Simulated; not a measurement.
# C6H7ClO2Zr: a spread of methods and bases

How do the results and run time of C6H7ClO2Zr respond when the settings are drawn wide?

Program: an electronic-structure code, Gaussian basis. Level of theory: the settings change from run to run. These are calculated values, not measurements.

1 further run of the same task is left out (it didn't finish).

### 1 The geometry

The geometry comes from an earlier relaxation with PBE0-D4 in a triple-zeta def2 set; it is a stationary point, not always the lowest conformer. Zr takes a core potential in def2 sets; no spin-orbit term is included.

SMILES `[OH][Zr]([OH])([Cl])[c]1ccccc1`, 17 atoms, charge 0, spin multiplicity 1.

Atoms are counted from 1 here; the program's logs count them from 0.

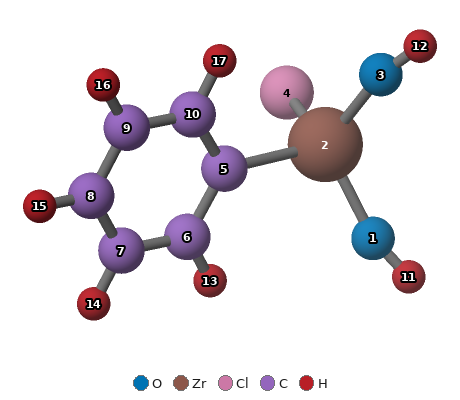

The structure; oxygen blue, zirconium brown, chlorine pink, carbon purple, hydrogen red; atoms are numbered from 1 in the order of the file.

Geometry (Å):

| atom | x (Å) | y (Å) | z (Å) |
| --- | --- | --- | --- |
| O1 | 0.9747 | -1.7467 | -2.6461 |
| Zr2 | 1.7655 | -0.7303 | -1.2373 |
| O3 | 2.8192 | -1.7484 | -0.0135 |
| Cl4 | 2.9742 | 1.1265 | -2.0850 |
| C5 | 0.0724 | 0.0486 | -0.0508 |
| C6 | -1.1623 | 0.3347 | -0.6464 |
| C7 | -2.2018 | 0.8998 | 0.0778 |
| C8 | -2.0278 | 1.1909 | 1.4233 |
| C9 | -0.8162 | 0.9149 | 2.0405 |
| C10 | 0.2183 | 0.3496 | 1.3092 |
| H11 | 0.8093 | -2.3817 | -3.3374 |
| H12 | 3.4100 | -2.3920 | 0.3675 |
| H13 | -1.3242 | 0.1111 | -1.6979 |
| H14 | -3.1493 | 1.1131 | -0.4053 |
| H15 | -2.8387 | 1.6320 | 1.9924 |
| H16 | -0.6797 | 1.1400 | 3.0927 |
| H17 | 1.1564 | 0.1378 | 1.8161 |

### 2 wB97M-V/def2-TZVP

Set apart from the defaults: multiplicity 3, restricted open-shell orbitals, a grid of angular degree 47, high accuracy.

File in.yaml:

```yaml
crystal:
  periodic: [false, false, false]
  atoms:
    - {symbol: O, position_ang: [0.974701, -1.746691, -2.646146]}
    - {symbol: Zr, position_ang: [1.765526, -0.730315, -1.237279]}
    - {symbol: O, position_ang: [2.819179, -1.748442, -0.013452]}
    - {symbol: Cl, position_ang: [2.974189, 1.126512, -2.084959]}
    - {symbol: C, position_ang: [0.072428, 0.048594, -0.050755]}
    - {symbol: C, position_ang: [-1.162302, 0.334746, -0.646408]}
    - {symbol: C, position_ang: [-2.201822, 0.899819, 0.077840]}
    - {symbol: C, position_ang: [-2.027845, 1.190945, 1.423283]}
    - {symbol: C, position_ang: [-0.816181, 0.914894, 2.040463]}
    - {symbol: C, position_ang: [0.218281, 0.349638, 1.309164]}
    - {symbol: H, position_ang: [0.809336, -2.381686, -3.337372]}
    - {symbol: H, position_ang: [3.410031, -2.392028, 0.367496]}
    - {symbol: H, position_ang: [-1.324192, 0.111103, -1.697866]}
    - {symbol: H, position_ang: [-3.149288, 1.113071, -0.405266]}
    - {symbol: H, position_ang: [-2.838717, 1.631960, 1.992448]}
    - {symbol: H, position_ang: [-0.679716, 1.140045, 3.092729]}
    - {symbol: H, position_ang: [1.156383, 0.137837, 1.816070]}
basis:
  gaussian: {orbitals: def2-TZVP, final_grid: {core_spheres: 20, valence_spheres: 16, degree: 47}}
magnetization: {spin_polarized: false, initial_magnetization: 2}
hamiltonian: {xc: {name: wB97M-V}}
accuracy: high
output: {forces: true}
```

On the command line:

```sh
$ dft run in.yaml --threads 4 --pin off --events-out ev --progress --plain --max-ram 66560MiB --backend cuda --devices 0, --max-vram 37GiB
```

The program printed (excerpt; [...] marks lines left out):

```text
Functional definition: wB97M-V
  name "wB97M-V"
  cite "Mardirossian & Head-Gordon, J. Chem. Phys. 144, 214110 (2016) doi:10.1063/1.4952647"
  cite "Becke, J. Chem. Phys. 107, 8554 (1997) doi:10.1063/1.475007"
  cite "Vydrov & Van Voorhis, J. Chem. Phys. 133, 244103 (2010) doi:10.1063/1.3521275"
  # Of w^i u^j: cxij and so on, Table III.
[...]
  gx(w, u) = 1 - cx + cx01*u + cx10*w
  gss(w, u) = css00 + css04*u^4 + css10*w + css20*w^2 + css43*w^4*u^3
  gos(w, u) = cos00 + cos10*w + (cos20 + cos21*u)*w^2 + (cos60 + cos61*u)*w^6
[...]
      + integral(e_c_pw_mod_opposite_spin*gos(b97_w_opposite, b97_u_opposite)) + vv10(b, c)
6671 factors; integrals over basis functions are off by at most 1.5e-7 eV
818 factors; integrals over basis functions are off by at most 2.5e-9 eV
[...]
mean field -24232.82533357 eV, -890.5399054097 hartree, gradient 3.0e-8 eV, S^2 2.000000; 7 other end points of the search recorded, 0 dependent functions left out
[...]
reference -24232.82534364 eV, -890.5399057796 hartree; 45, 43 occupied and 322, 324 virtual orbitals, 6671 factors
Total energy: -24232.82534364 eV, -890.5399057796 hartree
Atom 0 at     0.974701    -1.746691    -2.646146 Å, force    -0.230025    -0.205485    -0.403703 eV/Å
Atom 1 at     1.765526    -0.730315    -1.237279 Å, force    -0.334167     0.036333     0.224228 eV/Å
Atom 2 at     2.819179    -1.748442    -0.013452 Å, force     0.306703    -0.207618     0.353641 eV/Å
Atom 3 at     2.974189     1.126512    -2.084959 Å, force     0.212031     0.373996    -0.146319 eV/Å
Atom 4 at     0.072428     0.048594    -0.050755 Å, force     2.862237    -1.249441    -2.010144 eV/Å
Atom 5 at    -1.162302     0.334746    -0.646408 Å, force    -4.400262     1.363060    -0.246649 eV/Å
Atom 6 at    -2.201822     0.899819     0.077840 Å, force     1.062205    -1.289124    -3.543184 eV/Å
Atom 7 at    -2.027845     1.190945     1.423283 Å, force    -1.977762     1.091059     1.388077 eV/Å
Atom 8 at    -0.816181     0.914894     2.040463 Å, force     3.703165    -1.260991     0.199481 eV/Å
Atom 9 at     0.218281     0.349638     1.309164 Å, force    -1.251975     1.396021     4.214659 eV/Å
Atom 10 at     0.809336    -2.381686    -3.337372 Å, force    -0.037154    -0.008942    -0.035348 eV/Å
Atom 11 at     3.410031    -2.392028     0.367496 Å, force     0.020375    -0.008296     0.050231 eV/Å
Atom 12 at    -1.324192     0.111103    -1.697866 Å, force    -0.028151     0.027705     0.102940 eV/Å
Atom 13 at    -3.149288     1.113071    -0.405266 Å, force     0.092235    -0.015391    -0.004265 eV/Å
Atom 14 at    -2.838717     1.631960     1.992448 Å, force     0.071298    -0.053549    -0.050187 eV/Å
Atom 15 at    -0.679716     1.140045     3.092729 Å, force     0.035381    -0.016344    -0.085656 eV/Å
Atom 16 at     1.156383     0.137837     1.816070 Å, force    -0.106134     0.027007    -0.007802 eV/Å
Dipole moment:    -0.448203    -0.546777     0.310113 e Å
```

It took 47 s on 1 × H100 (card shared with other runs) with 4 threads, shared host; peak host memory 1.8 GiB.

Largest force 4.613 eV/Å, dipole 3.71 D.

### 3 r2SCANh/cc-pVTZ-DK

Options: D4 dispersion.

Edit in.yaml of step 2 so:

```diff
@@ -21,6 +21,4 @@
 basis:
-  gaussian: {orbitals: def2-TZVP, final_grid: {core_spheres: 20, valence_spheres: 16, degree: 47}}
-magnetization: {spin_polarized: false, initial_magnetization: 2}
-hamiltonian: {xc: {name: wB97M-V}}
-accuracy: high
+  gaussian: {orbitals: cc-pVTZ-DK}
+hamiltonian: {xc: {name: r2SCANh}, dispersion: d4}
 output: {forces: true}
```

The command is unchanged.

The program printed (excerpt; [...] marks lines left out):

```text
Functional definition: r2SCANh
  name "r2SCANh"
  cite "Bursch, Neugebauer, Ehlert & Grimme, J. Chem. Phys. 156, 134105 (2022) doi:10.1063/5.0086040"
  cite "Furness, Kaplan, Ning, Perdew & Sun, J. Phys. Chem. Lett. 11, 8208 (2020) doi:10.1021/acs.jpclett.0c02405"
  cite "Furness, Kaplan, Ning, Perdew & Sun, J. Phys. Chem. Lett. 11, 9248 (2020) doi:10.1021/acs.jpclett.0c03077"
  parent r2scan
[...]
2593 factors; their error is unknown
[...]
mean field -120915.86489301 eV, -4443.5760751014 hartree, gradient 1.9e-5 eV, S^2 0.000000; 0 other end points of the search recorded, 0 dependent functions left out
[...]
reference -120915.86491922 eV, -4443.5760760646 hartree; 58, 58 occupied and 391, 391 virtual orbitals, 2593 factors
Total energy: -120916.02596838 eV, -4443.5819945117 hartree
Relativity: scalar
[...]
Atom 7 at    -2.027845     1.190945     1.423283 Å, force    -0.072239     0.038211     0.050726 eV/Å
Atom 8 at    -0.816181     0.914894     2.040463 Å, force     0.007882     0.028710     0.101636 eV/Å
Atom 9 at     0.218281     0.349638     1.309164 Å, force     0.081229    -0.012773     0.060642 eV/Å
Atom 10 at     0.809336    -2.381686    -3.337372 Å, force     0.021635     0.023949     0.036612 eV/Å
Atom 11 at     3.410031    -2.392028     0.367496 Å, force    -0.027547     0.024942    -0.029887 eV/Å
Atom 12 at    -1.324192     0.111103    -1.697866 Å, force     0.009762     0.014333     0.068811 eV/Å
Atom 13 at    -3.149288     1.113071    -0.405266 Å, force     0.069916    -0.016239     0.036706 eV/Å
Atom 14 at    -2.838717     1.631960     1.992448 Å, force     0.062366    -0.034918    -0.043988 eV/Å
Atom 15 at    -0.679716     1.140045     3.092729 Å, force    -0.010708    -0.017509    -0.078317 eV/Å
Atom 16 at     1.156383     0.137837     1.816070 Å, force    -0.061160     0.013352    -0.031793 eV/Å
Dipole moment:    -0.107791    -0.670392     0.071689 e Å
```

It took 11 s on 1 × H100 (card shared with other runs) with 4 threads, shared host; peak host memory 1.2 GiB.

Largest force 0.106 eV/Å, dipole 3.28 D.

### 4 RPBE/cc-pVTZ-DK

Options: charge +1, multiplicity 2, restricted open-shell orbitals, a grid of angular degree 23, D3(BJ) with three-body dispersion, the search for lower states set to light.

Edit in.yaml of step 3 so:

```diff
@@ -21,4 +21,6 @@
 basis:
-  gaussian: {orbitals: cc-pVTZ-DK}
-hamiltonian: {xc: {name: r2SCANh}, dispersion: d4}
-output: {forces: true}
+  gaussian: {orbitals: cc-pVTZ-DK, final_grid: {core_spheres: 8, valence_spheres: 7, degree: 23}}
+total_charge: 1
+magnetization: {spin_polarized: false, initial_magnetization: 1}
+hamiltonian: {xc: {name: RPBE}, dispersion: d3bjatm}
+scf: {lower_state_search: light}
```

The command is unchanged.

The program printed (excerpt; [...] marks lines left out):

```text
Functional definition: RPBE
  name "RPBE"
  cite "Hammer, Hansen & Nørskov, Phys. Rev. B 59, 7413 (1999) doi:10.1103/PhysRevB.59.7413"
  cite "Perdew, Burke & Ernzerhof, Phys. Rev. Lett. 77, 3865 (1996) doi:10.1103/PhysRevLett.77.3865"
[...]
2562 factors; their error is unknown
[...]
mean field -120911.08435480 eV, -4443.4003935624 hartree, gradient 3.9e-6 eV, S^2 0.750000; 11 other end points of the search recorded, 0 dependent functions left out
reference -120911.08443987 eV, -4443.4003966887 hartree; 58, 57 occupied and 391, 392 virtual orbitals, 2562 factors
Total energy: -120914.13612436 eV, -4443.5125440252 hartree
Relativity: scalar
```

It took 41 s on 1 × H100 (card shared with other runs) with 4 threads, shared host; peak host memory 1.1 GiB.

### 5 revPBE/x2c-TZVPPall

Options: multiplicity 3, restricted open-shell orbitals, D4 dispersion.

Edit in.yaml of step 4 so:

```diff
@@ -21,6 +21,4 @@
 basis:
-  gaussian: {orbitals: cc-pVTZ-DK, final_grid: {core_spheres: 8, valence_spheres: 7, degree: 23}}
-total_charge: 1
-magnetization: {spin_polarized: false, initial_magnetization: 1}
-hamiltonian: {xc: {name: RPBE}, dispersion: d3bjatm}
-scf: {lower_state_search: light}
+  gaussian: {orbitals: x2c-TZVPPall}
+magnetization: {spin_polarized: false, initial_magnetization: 2}
+hamiltonian: {xc: {name: revPBE}, dispersion: d4}
```

Same command.

The program printed (excerpt; [...] marks lines left out):

```text
Functional definition: revPBE
  name "revPBE"
  cite "Zhang & Yang, Phys. Rev. Lett. 80, 890 (1998) doi:10.1103/PhysRevLett.80.890"
  cite "Perdew, Burke & Ernzerhof, Phys. Rev. Lett. 77, 3865 (1996) doi:10.1103/PhysRevLett.77.3865"
[...]
2631 factors; their error is unknown
[...]
mean field -120911.51135958 eV, -4443.4160856987 hartree, gradient 9.1e-6 eV, S^2 2.000000; 10 other end points of the search recorded, 0 dependent functions left out
reference -120911.51146420 eV, -4443.4160895434 hartree; 59, 57 occupied and 408, 410 virtual orbitals, 2631 factors
Total energy: -120913.05314635 eV, -4443.4727453172 hartree
Relativity: scalar
```

Run time: 33 s. Hardware: 1 × H100 (card shared with other runs) with 4 threads, shared host; peak host memory 1.5 GiB.

### 6 RPBE/ANO-RCC-VTZP

This run has unrestricted orbitals, atoms shaken by 0.03 Å, the search for lower states set to light.

File in.yaml:

```yaml
crystal:
  periodic: [false, false, false]
  atoms:
    - {symbol: O, position_ang: [0.944790, -1.725353, -2.623457]}
    - {symbol: Zr, position_ang: [1.775718, -0.737695, -1.232296]}
    - {symbol: O, position_ang: [2.865216, -1.814363, -0.084178]}
    - {symbol: Cl, position_ang: [2.983965, 1.120262, -2.052335]}
    - {symbol: C, position_ang: [0.063117, 0.059762, -0.051998]}
    - {symbol: C, position_ang: [-1.177134, 0.335153, -0.632781]}
    - {symbol: C, position_ang: [-2.168492, 0.853896, 0.065650]}
    - {symbol: C, position_ang: [-2.004172, 1.172360, 1.341287]}
    - {symbol: C, position_ang: [-0.769215, 0.907194, 1.975783]}
    - {symbol: C, position_ang: [0.209130, 0.346078, 1.343384]}
    - {symbol: H, position_ang: [0.788275, -2.390455, -3.372693]}
    - {symbol: H, position_ang: [3.449745, -2.412322, 0.301963]}
    - {symbol: H, position_ang: [-1.306128, 0.149393, -1.705190]}
    - {symbol: H, position_ang: [-3.143122, 1.120504, -0.446089]}
    - {symbol: H, position_ang: [-2.857239, 1.608086, 2.025333]}
    - {symbol: H, position_ang: [-0.624639, 1.099123, 3.115021]}
    - {symbol: H, position_ang: [1.208139, 0.136405, 1.807171]}
basis:
  gaussian: {orbitals: ANO-RCC-VTZP}
magnetization: {spin_polarized: true, initial_magnetization: 0}
hamiltonian: {xc: {name: RPBE}}
scf: {lower_state_search: light}
```

The command is unchanged.

The program printed:

```text
Functional definition: RPBE
  name "RPBE"
  cite "Hammer, Hansen & Nørskov, Phys. Rev. B 59, 7413 (1999) doi:10.1103/PhysRevB.59.7413"
  cite "Perdew, Burke & Ernzerhof, Phys. Rev. Lett. 77, 3865 (1996) doi:10.1103/PhysRevLett.77.3865"
  parameter kappa = 0.804
  parameter beta = 0.06672455060314922
  exchange = rpbe_x(kappa = kappa, mu = beta*pi^2/3)
  correlation = pbe_c(beta = beta)
2973 factors; their error is unknown
mean field evaluation 1: about -120888.8412 eV, gradient 8.7e1 eV
mean field evaluation 2: about -120571.3056 eV, gradient 2.6e2 eV
mean field evaluation 4: about -120914.9820 eV, gradient 3.0e1 eV
mean field evaluation 8: about -120919.5265 eV, gradient 4.0e-1 eV
mean field evaluation 16: about -120919.4432 eV, gradient 1.5e-2 eV
mean field -120919.44317914 eV, -4443.7075746910 hartree, gradient 1.2e-5 eV, S^2 0.000000; 0 other end points of the search recorded, 0 dependent functions left out
reference -120919.44327194 eV, -4443.7075781014 hartree; 58, 58 occupied and 382, 382 virtual orbitals, 2973 factors
Total energy: -120919.44327194 eV, -4443.7075781014 hartree
Relativity: scalar
```

Run time: 14 s. Hardware: 1 × H100 (card shared with other runs) with 4 threads, shared host; peak host memory 1.3 GiB.

⟨S²⟩ 0.000.

[end of part 1 of 2]

Hardware for the timed runs behind this: 4 threads (processor not recorded), plus one NVIDIA H100 GPU for 5 of the runs. Some GPUs were shared, and the program was a development build.
